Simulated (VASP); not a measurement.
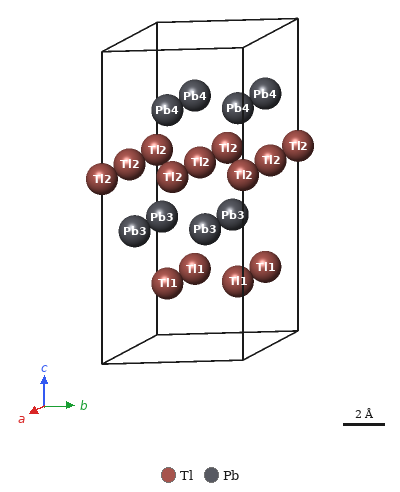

Figure 1. The structure as given in the input (spheres-only view of the 2 × 2 repeat of the cell, with the vacuum cut short, seen slightly off an axis; atoms are numbered from 1 in the order of the input).

# TlPb: one change and its effect

System: TlPb (slab, 4 atoms in the cell).
Method of the first run: Kohn-Sham DFT of a periodic cell, LDA, VASP PAW LDA potentials, minimal, no spin polarisation (VASP 6.6.1).

The structure derives from a Materials Project entry. 

## INCAR, the first run
```
SYSTEM = TlPb
PREC     = Accurate       ! precision mode
ENCUT    = 500            ! plane-wave cutoff, eV
EDIFF    = 1E-6           ! SCF threshold, eV
ISMEAR   = 0              ! smearing method
SIGMA    = 0.05           ! smearing width, eV
LREAL    = .FALSE.        ! projectors in reciprocal space
LASPH    = .TRUE.         ! aspherical terms in the spheres
NELM     = 60             ! most SCF steps
ALGO     = Normal         ! electronic algorithm
ISIF     = 2              ! what is computed and relaxed
LWAVE    = .FALSE.        ! write WAVECAR
LCHARG   = .FALSE.        ! write CHGCAR
LDIPOL   = .TRUE.       
IDIPOL   = 3            
DIPOL    = 0.5 0.5 0.500
GGA      = CA             ! functional
IMIX     = 4            
AMIX     = 0.4          
BMIX     = 1.0          
MAXMIX   = -45          
NELMDL   = -5           
NBANDS   = 13             ! bands
```

## KPOINTS, the first run
```
regular mesh
0
G
  6 6 1
  0 0 0
```

## POSCAR, the first run
```
TlPb
1.0
    3.4863518009      0.0000000000      0.0000000000
   -1.7431759004      3.0192692260      0.0000000000
    0.0000000000      0.0000000000     23.7198279774
Tl Pb
2 2
Direct
    0.3333333333      0.6666666667      0.3161911632
    0.0000000000      0.0000000000      0.5612696123
    0.6666666667      0.3333333333      0.4387303877
    0.3333333333      0.6666666667      0.6838088368
```

Command:
```bash
cat potpaw_LDA.64/Tl/POTCAR potpaw_LDA.64/Pb/POTCAR > POTCAR
mpirun -np 1 vasp_std > vasp.out
```

Hardware: 1 thread of Intel Xeon (Sapphire Rapids), 256 GiB of memory available, shared host.

## OSZICAR and lines of OUTCAR (the first run)
```
N       E                     dE             d eps       ncg     rms          rms(c)
DAV:   1     0.833859329012E+02    0.83386E+02   -0.35454E+03   182   0.710E+02
DAV:   2    -0.513963046039E+01   -0.88526E+02   -0.82289E+02   277   0.116E+02
DAV:   3    -0.136064738706E+02   -0.84668E+01   -0.83788E+01   227   0.463E+01
DAV:   4    -0.138872816708E+02   -0.28081E+00   -0.28036E+00   240   0.890E+00
DAV:   5    -0.138988183811E+02   -0.11537E-01   -0.11536E-01   261   0.181E+00    0.596E+00
DAV:   6    -0.138581258500E+02    0.40693E-01   -0.53495E-01   238   0.284E+00    0.366E+00
DAV:   7    -0.160425646226E+02   -0.21844E+01   -0.17217E+01   309   0.127E+01    0.491E+00
[...]
DAV:  19    -0.137676563257E+02   -0.63206E-04   -0.19921E-05   225   0.171E-02    0.240E-02
DAV:  20    -0.137676738694E+02   -0.17544E-04   -0.36297E-06   204   0.804E-03    0.153E-02
DAV:  21    -0.137677127808E+02   -0.38911E-04   -0.75381E-06   215   0.946E-03    0.593E-03
DAV:  22    -0.137677480290E+02   -0.35248E-04   -0.32599E-06   189   0.623E-03    0.443E-03
DAV:  23    -0.137677664707E+02   -0.18442E-04   -0.30235E-06   210   0.625E-03    0.242E-03
DAV:  24    -0.137677680012E+02   -0.15304E-05   -0.12125E-07   155   0.198E-03    0.608E-04
DAV:  25    -0.137677717587E+02   -0.37576E-05   -0.18151E-07   142   0.171E-03    0.954E-04
DAV:  26    -0.137677732643E+02   -0.15055E-05   -0.10351E-07   145   0.114E-03    0.573E-04
DAV:  27    -0.137677735673E+02   -0.30298E-06   -0.17266E-08   137   0.552E-04
   1 F= -.13767774E+02 E0= -.13764959E+02  d E =-.562913E-02
[... from OUTCAR:]
  free energy    TOTEN  =       -13.76777357 eV
  energy without entropy =      -13.76214444  energy(sigma->0) =      -13.76495900
 E-fermi :  -0.0554     XC(G=0):  -5.5590     alpha+bet : -4.6673
  free  energy   TOTEN  =       -13.7677735673 eV
  energy  without entropy=      -13.7621444382  energy(sigma->0) =      -13.76495900
```

The input of the second run differs as follows (lines with − go, lines with + come):
```diff
-NBANDS   = 13             ! bands
+NBANDS   = 19             ! bands
```

Predict how the results change.

Both reach the same energy, so the change doesn't alter the result. The SCF takes 24 iterations against 27.

## OSZICAR and lines of OUTCAR (the second run)
```
N       E                     dE             d eps       ncg     rms          rms(c)
DAV:   1     0.764708018713E+02    0.76471E+02   -0.33941E+03   266   0.483E+02
DAV:   2    -0.496086416794E+01   -0.81432E+02   -0.72575E+02   395   0.831E+01
DAV:   3    -0.135965669741E+02   -0.86357E+01   -0.84901E+01   339   0.331E+01
DAV:   4    -0.138959078630E+02   -0.29934E+00   -0.29917E+00   374   0.634E+00
DAV:   5    -0.138991403705E+02   -0.32325E-02   -0.32324E-02   339   0.727E-01    0.597E+00
DAV:   6    -0.138582457067E+02    0.40895E-01   -0.46510E-01   318   0.191E+00    0.365E+00
DAV:   7    -0.160839493710E+02   -0.22257E+01   -0.16445E+01   437   0.865E+00    0.510E+00
[...]
DAV:  16    -0.137675609872E+02   -0.84298E-04   -0.78894E-06   303   0.985E-03    0.725E-03
DAV:  17    -0.137676223794E+02   -0.61392E-04   -0.18023E-05   292   0.103E-02    0.507E-03
DAV:  18    -0.137676754846E+02   -0.53105E-04   -0.39275E-06   306   0.667E-03    0.267E-03
DAV:  19    -0.137677282830E+02   -0.52798E-04   -0.38054E-06   317   0.537E-03    0.583E-03
DAV:  20    -0.137677493876E+02   -0.21105E-04   -0.13446E-06   280   0.363E-03    0.358E-03
DAV:  21    -0.137677654990E+02   -0.16111E-04   -0.83255E-07   268   0.209E-03    0.135E-03
DAV:  22    -0.137677719229E+02   -0.64239E-05   -0.37433E-07   271   0.188E-03    0.371E-04
DAV:  23    -0.137677731935E+02   -0.12707E-05   -0.10352E-07   253   0.984E-04    0.916E-04
DAV:  24    -0.137677733990E+02   -0.20547E-06   -0.10782E-08   259   0.415E-04
   1 F= -.13767773E+02 E0= -.13764958E+02  d E =-.562985E-02
[... from OUTCAR:]
  free energy    TOTEN  =       -13.76777340 eV
  energy without entropy =      -13.76214355  energy(sigma->0) =      -13.76495848
 E-fermi :  -0.0553     XC(G=0):  -5.5605     alpha+bet : -4.6673
  free  energy   TOTEN  =       -13.7677733990 eV
  energy  without entropy=      -13.7621435538  energy(sigma->0) =      -13.76495848
```

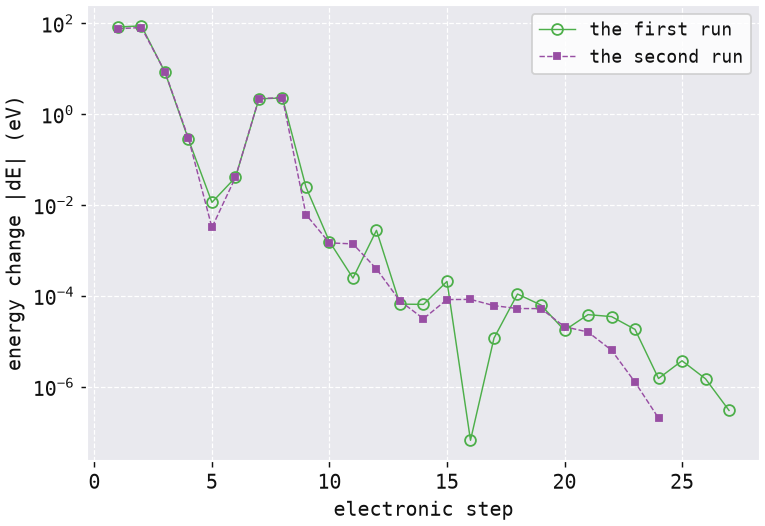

Figure 2. Convergence of the two runs: energy change |dE| against the electronic step. The first run takes 27 steps in all, and the second run takes 24.

## The two runs side by side

| quantity | the first run | the second run |
| --- | --- | --- |
| outcome | converged | converged |
| free energy per atom (eV) | −3.4419 | −3.4419 |
| energy per atom, smearing taken to zero (eV) | −3.4412 | −3.4412 |
| gap on the mesh (eV) | 0.00 | 0.00 |
| largest force (eV/Å) | 0.188 | 0.188 |
| SCF iterations | 27 | 24 |
| irreducible k-points | 7 | 7 |
| plane waves at Γ | 6367 | 6367 |

For both runs: Spin–orbit coupling is left out, which matters for Pb and Tl.

Run times: of two timed runs behind this (LDA single point; inputs of 4 atoms), the shorter took 75 s of wall time and the longer 91 s, on one MPI rank of Intel Xeon Platinum 8488C (Sapphire Rapids). The machines were shared, so the times are rough.
